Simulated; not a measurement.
**What goes wrong in a band-gap calculation: BaS (Fm-3m)**

How do typical input mistakes show in the output? The test case is BaS (Fm-3m).

Method: DFT, PBE, plane waves, PAW; PAW set soft_1.

## 1. The structure

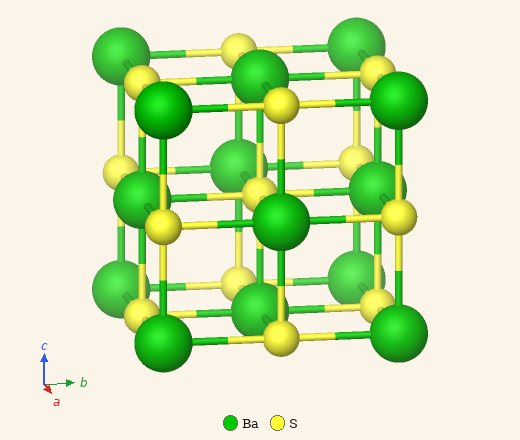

Start, viewed slightly off an axis; barium green, sulfur yellow. This picture shows the conventional cell, with its axes. Some periodic images of atoms are drawn too.

The cell and positions come from the Crystallography Open Database and are kept as given unless a step says otherwise. Spin-orbit coupling is left out unless a step names it.

## 2. The sound run: PBE bands

The cheap functional maps the bands first; the places of the edges decide which points the dearer methods must see.

input.yaml reads:

```yaml
crystal:
  lattice:
    - [0.0, 3.19375, 3.19375]
    - [3.19375, 0.0, 3.19375]
    - [3.19375, 3.19375, 0.0]
  atoms:
    - { symbol: Ba, position: [0.0, 0.0, 0.0] }
    - { symbol: S, position: [0.5, 0.5, 0.5] }
kpoints:
  mp_grid: { grid: [6, 6, 6] }
  band_path:
    path:
      - [[0.0, 0.0, 0.0], [0.5, 0.0, 0.5], [0.625, 0.25, 0.625]]
      - [[0.375, 0.375, 0.75], [0.0, 0.0, 0.0], [0.5, 0.5, 0.5], [0.5, 0.25, 0.75], [0.5, 0.0, 0.5]]
    npoints: 10
hamiltonian:
  xc: pbe
  pseudopotentials: { kind: paw, paw: { folder: soft_1 } }
scf:
  occupations: { method: fermi_dirac, width: 0.02 }
  n_extra_bands: 4
output:
  eigenvalues: true
```

The run is started by

```sh
> dft run input.yaml --threads 24 --pin off --max-ram 82944MiB --backend cuda --events-out ev --progress --plain --runs-dir out --devices 1 --max-vram 78GiB
```

Numbers of over 12 decimals in the logs are rounded to 6 here.

What it wrote:

```text
scf.n_extra_bands = 4 over 8 filled bands (N_el = 16.0): the run solves 12 bands
GPUs: using 1 of 1 available (devices: 1).
Engine: dft, aarch64-unknown-linux-gnu
Pseudopotentials: kind: paw
Pseudopotential: Ba, paw, valence charge 10, recommended cutoff 420 eV (normal), soft_1/Ba.paw
Pseudopotential: S, paw, valence charge 6, recommended cutoff 420 eV (normal), soft_1/S.paw
Functional definition: PBE
  parameter kappa = 0.804
  parameter beta = 0.066725
  exchange = pbe_x(kappa = kappa, mu = beta*pi^2/3)
  correlation = pbe_c(beta = beta)
device memory: the entry about to start is reckoned to put 0.7 GiB on a device that reports 163.5 GiB free (of which the cap on the GPU budget leaves the run 78.0 GiB)
GPU FFT provider: cuFFT
GPU libraries: cuBLAS 13.8.1, cuFFT 12.4.0, cuSOLVER 12.3.2
GPU matrix products: emulated (plane waves: as basis.precision tells), large ones in fixed point in workspaces of 1.00 GiB
Crystal: 2 atoms, lattice volume = 65.153 Å³
Basis set: ecut = 420 eV, 1243 PW (Γ)
Bands: 12, of which v1, the nominal top of the filled ones, is band 8 counted from 1 (7 counted from 0)
Symmetry: 48 space group operations
Space group: Fm-3m (ITA 225), of the structure as read, at distance tolerance 4.0e-5 Å
k-points: 16 of 216
Non-local potential: Ba, projectors of the file, l = 0: 3, l = 1: 2, l = 2: 2, l = 3: 2
Non-local potential: S, projectors of the file, l = 0: 2, l = 1: 2, l = 2: 1
PAW form: soft (Blöchl's): semilocal exchange-correlation on the pseudo side does not see the compensation charge
PAW one-centre angular grid: Ba, 194 points (default); XC on 64 Gauss nodes
PAW one-centre angular grid: S, 110 points (default); XC on 64 Gauss nodes
Initial density: superposition of atomic densities (chi_scale 0.1, normalization cell, long waves kept (reshape's long-wave potential 0.00 eV rms))
Initial wavefunctions: pseudopotential atomic-orbital guess
GPU buffer pool allocated for 32768 grid points (all kernels)
GPU transforms: local potential and band sums: pruned to the plane-wave sphere, on 30×32×32
Functional: x = pbe(κ = 0.804, μ = 0.219515), c = pbe(β = 0.066725)
SCF iter   1: F=—  HF=-6856.112798 eV  |F-HF|=—  |Δ(HF+E_count)|=         —  Δρ=2.17e-2  dr2=5.00e-1  ethr=3.10e-3  ⟨swp⟩=11.0  Hψ=1748  notcnv=0
preconditioner: auto → none  [insulator: Δε(μ)=1.834 eV  Ē_g=11.922 eV  σ=0.020 eV  W_gap=1.00  n_scr=14 (ndim 8)  ℏωp=17.2 eV  f_vac=0.000  D(μ)=0.00/eV (n_scr^D=0)  ε∞_Penn≈3.1]
SCF iter   2: F=—  HF=-6856.008424 eV  |F-HF|=—  |Δ(HF+E_count)|=   1.04e-1  Δρ=9.08e-3  dr2=9.62e-2  ethr=3.10e-3  ⟨swp⟩=3.9  Hψ=559  notcnv=0
SCF iter   3: F=—  HF=-6856.014844 eV  |F-HF|=—  |Δ(HF+E_count)|=   6.42e-3  Δρ=4.91e-3  dr2=1.69e-2  ethr=6.01e-4  ⟨swp⟩=2.1  Hψ=306  notcnv=0
SCF iter   4: F=—  HF=-6856.020095 eV  |F-HF|=—  |Δ(HF+E_count)|=   5.25e-3  Δρ=8.97e-4  dr2=8.51e-4  ethr=1.06e-4  ⟨swp⟩=2.5  Hψ=315  notcnv=0
SCF iter   5: F=—  HF=-6856.020695 eV  |F-HF|=—  |Δ(HF+E_count)|=   6.00e-4  Δρ=1.21e-4  dr2=7.49e-6  ethr=5.32e-6  ⟨swp⟩=2.6  Hψ=344  notcnv=0
SCF iter   6: F=—  HF=-6856.020714 eV  |F-HF|=—  |Δ(HF+E_count)|=   1.97e-5  Δρ=2.74e-5  dr2=1.11e-6  ethr=4.68e-8  ⟨swp⟩=2.0  Hψ=307  notcnv=0
SCF iter   7: F=-6856.020714 eV  HF=-6856.020714 eV  |F-HF|=9.62e-9  |Δ(HF+E_count)|=   3.43e-7  Δρ=2.98e-6  dr2=1.13e-8  ethr=6.25e-10  ⟨swp⟩=3.2  Hψ=870  notcnv=0
SCF 1 converged in 7 iterations: F = -6856.020714 eV  dr2 = 1.13e-8
[...]
device memory: the entry about to start is reckoned to put 1.0 GiB on a device that reports 163.4 GiB free (of which the cap on the GPU budget leaves the run 78.0 GiB)
NSCF: frozen V_eff on 62 k-points, pencils in batches of 32, up to order 56
SCF converged after 7 iterations
Free energy (F): -6856.020714 eV
Harris-Foulkes:  -6856.020714 eV  (|F-HF|=9.62e-9)
Internal energy: -6856.020714 eV  (E = F + TS)
E sigma→0 (E₀):  -6856.020714 eV
Fermi energy:    6.907050 eV
--- Per-component energies (eV) ---
  E_band       = -50.713864
  E_kinetic    = 265.773041
  E_local      = -433.876584  (includes V_loc(G=0)·N_el)
  E_nonlocal   = 127.504883
  E_hartree    = 126.782336
  E_xc         = -288.104659
  E_vxc        = -212.072309  (∫ρ·V_xc dr)
  E_paw        = -5803.862163  (= ΣΔE_a)
  E_vpaw       = -51.607572  (= ΣTr[D̂ρ^β])
  E_aug_tail   = -0.000002  (compensation charges beyond the density's cutoff)
  E_ewald      = -850.237565
  E_smearing   = -0.000000  (= −TS)
  E_closure    = -0.000000  (closes the sum)
  Σ components = -6856.020714   (vs F -6856.020714, Δ=0.00e0)
--- Band table (eV; the first three rows and the last of 16) ---
  k-point 0: bands = [... 4 lower, -4.4855, 5.8037, 5.8037, 5.8037, 9.4928, 9.7699, 9.7699, 9.7699]
  k-point 1: bands = [... 4 lower, -3.9967, 5.1848, 5.4888, 5.4888, 9.7694, 10.1560, 10.1560, 10.4521]
  k-point 2: bands = [... 4 lower, -3.4470, 4.3060, 4.9960, 4.9960, 10.2680, 11.2000, 11.2000, 11.9112]
  k-point 15: bands = [... 4 lower, -3.9616, 4.9604, 5.3483, 5.4769, 9.0546, 11.3088, 12.0657, 12.8279]
```

Elapsed: 1.1 s, on 1 × NVIDIA GB200 (shared by 2 runs) with 24 threads of Arm Neoverse V2, shared host; peak memory 1.1 GiB; 1.9 s of CPU time.

In the SCF lines HF is the Harris–Foulkes energy and dr2 the Hartree energy of the density residual, in eV; the loop may stop once dr2 is under the threshold and the program's other checks hold. Hψ counts applications of the Hamiltonian.

This step gave:

| Property | Result |
| --- | --- |
| filled bands | 8 |
| gap | 2.206 eV |
| valence top at | Γ |
| conduction bottom at | X |
| least direct gap | 2.311 eV |

The gap is indirect, with the least direct gap 0.10 eV higher.

## 3. Faulty input 1

input.yaml, the sections that differ from step 2:

```yaml
kpoints:
  mp_grid: { grid: [6, 6, 6] }
hamiltonian:
  xc: hse
  pseudopotentials: { kind: paw, paw: { folder: soft_1 } }
scf:
  occupations: { method: fixed }
  n_extra_bands: 4
# crystal, output: as in step 2
```

What it wrote:

```text
Error: YAML parse error: error: line 12 column 7: hamiltonian.xc: unknown variant `hse`, expected one of `lda`, `lda-pw`, `pw92`, `pbe`, `pbesol`, `rpbe`, `revpbe`, `blyp`, `pbe0`, `revpbe0`, `b3lyp`, `b3lyp5`, `hse06`, `wpbeh`, `hiss`, `lc_wpbe`, `cam_b3lyp`, `hf`, `r2scan`, `r2scanh`, `r2scan0`, `r2scan50`
  --> <input>:12:7
   |
10 |   mp_grid: { grid: [6, 6, 6] }
11 | hamiltonian:
12 |   xc: hse
   |       ^ hamiltonian.xc: unknown variant `hse`, expected one of `lda`, `lda-pw`, `pw92`, `pbe`, `pbesol`, `rpbe`, `revpbe`, `blyp`, `pbe0`, `revpbe0`, `b3lyp`, `b3lyp5`, `hse06`, `wpbeh`, `hiss`, `lc_wpbe`, `cam_b3lyp`, `hf`, `r2scan`, `r2scanh`, `r2scan0`, `r2scan50`
13 |   pseudopotentials: { kind: paw, paw: { folder: soft_1 } }
14 | scf:
   |
```

It took 0.02 s on 24 threads; peak memory 0.018 GiB.

Q: What is the fault?

The run ended with an error.

The program's message: “Error: YAML parse error: error: line 12 column 7: hamiltonian.xc: unknown variant `hse`, expected one of `lda`, `lda-pw`, `pw92`, `pbe`, `pbesol`, `rpbe`, `revpbe`, `blyp`, `pbe0`, `revpbe0`, `b3lyp`, …”

The fault: a key or word of another program. The word belongs to another program; here the wavefunction cutoff is basis.ecutwfc, the mesh kpoints.mp_grid and the screened hybrid hse06.

## 4. Faulty input 2

input.yaml, the sections that differ from step 3:

```yaml
kpoints:
  mp_grid: { grid: [3, 3, 3] }
hamiltonian:
  xc: pbe
  pseudopotentials: { kind: paw, paw: { folder: soft_1 } }
scf:
  occupations: { method: fermi_dirac, width: 0.02 }
  n_extra_bands: 4
# crystal, output: as in step 3
```

What it wrote:

```text
[...]
GPUs: using 1 of 1 available (devices: 1).
[...]
GPU FFT provider: cuFFT
GPU libraries: cuBLAS 13.8.1, cuFFT 12.4.0, cuSOLVER 12.3.2
[...]
Crystal: 2 atoms, lattice volume = 65.153 Å³
Basis set: ecut = 420 eV, 1243 PW (Γ)
Bands: 12, of which v1, the nominal top of the filled ones, is band 8 counted from 1 (7 counted from 0)
Symmetry: 48 space group operations
[...]
k-points: 4 of 27
[...]
GPU buffer pool allocated for 32768 grid points (all kernels)
[...]
SCF iter   1: F=—  HF=-6856.077009 eV  |F-HF|=—  |Δ(HF+E_count)|=         —  Δρ=2.15e-2  dr2=4.87e-1  ethr=3.10e-3  ⟨swp⟩=9.8  Hψ=396  notcnv=0
[...]
SCF iter   7: F=-6855.992448 eV  HF=-6855.992448 eV  |F-HF|=1.62e-9  |Δ(HF+E_count)|=   2.95e-7  Δρ=2.79e-6  dr2=5.26e-9  ethr=6.25e-10  ⟨swp⟩=5.0  Hψ=204  notcnv=0
SCF 1 converged in 7 iterations: F = -6855.992448 eV  dr2 = 5.26e-9
[...]
SCF converged after 7 iterations
Free energy (F): -6855.992448 eV
[...]
Internal energy: -6855.992448 eV  (E = F + TS)
E sigma→0 (E₀):  -6855.992448 eV
Fermi energy:    7.068810 eV
[...]
--- Band table (eV) ---
  k-point 0: bands = [... 4 lower, -4.4558, 5.8283, 5.8283, 5.8283, 9.5049, 9.7716, 9.7716, 9.7716]
  k-point 1: bands = [... 4 lower, -3.4268, 4.3247, 5.0171, 5.0171, 10.2741, 11.2011, 11.2011, 11.9264]
  k-point 2: bands = [... 4 lower, -3.9877, 4.7734, 5.6871, 5.6871, 8.3231, 11.1140, 11.4684, 12.5340]
  k-point 3: bands = [... 4 lower, -3.6705, 4.6234, 5.0763, 5.3615, 9.8860, 11.1864, 12.0738, 12.2423]
```

Run time: 1.1 s. Hardware: 1 × NVIDIA GB200 (shared by 2 runs) with 24 threads; peak memory 0.92 GiB.

It printed:

| Property | Result |
| --- | --- |
| Fermi energy | 7.069 eV |
| gap | 2.495 eV |
| least direct gap | 2.636 eV |

**Question.** What is the fault?

The run ended normally, though the input holds a fault or crude settings.

The fault: gap read off a coarse mesh, no band path. The gap is then the least over a few points, which may miss the edges; the density is rough too. The gap by band count reads 2.49 eV against 2.21 eV.

## 5. Faulty input 3

input.yaml, the sections that differ from step 4:

```yaml
kpoints:
  mp_grid: { grid: [6, 6, 6] }
  band_path:
    path:
      - [0.0, 0.0, 0.0]
      - [0.5, 0.0, 0.5]
      - [0.625, 0.25, 0.625]
      - [0.375, 0.375, 0.75]
      - [0.5, 0.5, 0.5]
      - [0.5, 0.25, 0.75]
    npoints: 1
scf:
  occupations: { method: fixed }
  n_extra_bands: 4
  max_iter: 2
# crystal, hamiltonian, output: as in step 4
```

What it wrote:

```text
scf.n_extra_bands = 4 over 8 filled bands (N_el = 16.0): the run solves 12 bands
GPUs: using 1 of 1 available (devices: 1).
Engine: dft, aarch64-unknown-linux-gnu
Pseudopotentials: kind: paw
Pseudopotential: Ba, paw, valence charge 10, recommended cutoff 420 eV (normal), soft_1/Ba.paw
Pseudopotential: S, paw, valence charge 6, recommended cutoff 420 eV (normal), soft_1/S.paw
Functional definition: PBE
  parameter kappa = 0.804
  parameter beta = 0.066725
  exchange = pbe_x(kappa = kappa, mu = beta*pi^2/3)
  correlation = pbe_c(beta = beta)
device memory: the entry about to start is reckoned to put 0.7 GiB on a device that reports 174.8 GiB free (of which the cap on the GPU budget leaves the run 78.0 GiB)
GPU FFT provider: cuFFT
GPU libraries: cuBLAS 13.8.1, cuFFT 12.4.0, cuSOLVER 12.3.2
GPU matrix products: emulated (plane waves: as basis.precision tells), large ones in fixed point in workspaces of 1.00 GiB
Crystal: 2 atoms, lattice volume = 65.153 Å³
Basis set: ecut = 420 eV, 1243 PW (Γ)
Bands: 12, of which v1, the nominal top of the filled ones, is band 8 counted from 1 (7 counted from 0)
Symmetry: 48 space group operations
Space group: Fm-3m (ITA 225), of the structure as read, at distance tolerance 4.0e-5 Å
k-points: 16 of 216
Non-local potential: Ba, projectors of the file, l = 0: 3, l = 1: 2, l = 2: 2, l = 3: 2
Non-local potential: S, projectors of the file, l = 0: 2, l = 1: 2, l = 2: 1
PAW form: soft (Blöchl's): semilocal exchange-correlation on the pseudo side does not see the compensation charge
PAW one-centre angular grid: Ba, 194 points (default); XC on 64 Gauss nodes
PAW one-centre angular grid: S, 110 points (default); XC on 64 Gauss nodes
Initial density: superposition of atomic densities (chi_scale 0.1, normalization cell, long waves kept (reshape's long-wave potential 0.00 eV rms))
Initial wavefunctions: pseudopotential atomic-orbital guess
GPU buffer pool allocated for 32768 grid points (all kernels)
GPU transforms: local potential and band sums: pruned to the plane-wave sphere, on 30×32×32
Functional: x = pbe(κ = 0.804, μ = 0.219515), c = pbe(β = 0.066725)
SCF iter   1: F=—  HF=-6856.113289 eV  |F-HF|=—  |Δ(HF+E_count)|=         —  Δρ=2.17e-2  dr2=5.01e-1  ethr=3.10e-3  ⟨swp⟩=9.1  Hψ=3210  notcnv=0
preconditioner: auto → none  [insulator: Δε(μ)=1.834 eV  Ē_g=11.922 eV  n_scr=14 (ndim 8)  ℏωp=17.2 eV  f_vac=0.000  ε∞_Penn≈3.1]
SCF iter   2: F=—  HF=-6856.008724 eV  |F-HF|=—  |Δ(HF+E_count)|=   1.05e-1  Δρ=9.10e-3  dr2=9.72e-2  ethr=3.10e-3  ⟨swp⟩=8.2  Hψ=1677  notcnv=0
Error: did not converge after 2 iterations: dr2 = 9.72e-2 (threshold 1.00e-7), under the density mixer `msr1`, which `scf.mixing.algorithm: auto` chose by the deck's other keys (type `scf.mixing.algorithm: msr1` to keep it); at k-index 12, counted from 0 in this SCF's own list of k-points, the highest band that the last eigensolve's fill by count filled, 5.459765 eV, and the lowest that it left empty, 7.819012 eV, la [...]
```

Elapsed: 0.93 s, on 1 × NVIDIA GB200 (shared by 2 runs) with 24 threads; peak memory 0.95 GiB.

Q: What is wrong here?

No converged result was reached; the numbers in the log don't describe the system.

The program's message: “Error: did not converge after 2 iterations: dr2 = 9.72e-2 (threshold 1.00e-7), under the density mixer `msr1`, which `scf.mixing.algorithm: auto` chose by the deck's other keys (type `scf.mixing.algor …”

The fault: too few SCF iterations. The loop ends before the density is self-consistent.

## 6. Outcome

| Property | Result |
| --- | --- |
| sound run | gap 2.21 eV |
| a key or word of another program | refused |
| gap read off a coarse mesh, no band path | converged, gap 2.49 eV |
| too few SCF iterations | not converged |

What this shows: 1 of the 3 faulty inputs ran to the end and printed a gap: a normal exit is no proof of a sound input, and warnings, forces and pressure in the log are worth a look.

[Paths, hosts, dates, memory and timing lines, banners, echoed tables and standing remarks are left out of the program output.]

[Logs are printed without paths, hosts, clocks, repeated set-up lines and the standing remarks that a program may print on its own settings, such as how far it seeks lower states.]

[Runs of the session that timed out or met a known fault of the program may be left out.]

[Cells called generated may have been cut or substituted from an entry of the Crystallography Open Database or the Materials Project.]

[Hosts, paths, dates, database ids (printed as entryN), source tags and the programs' standing remarks are cut or masked in the printed files.]
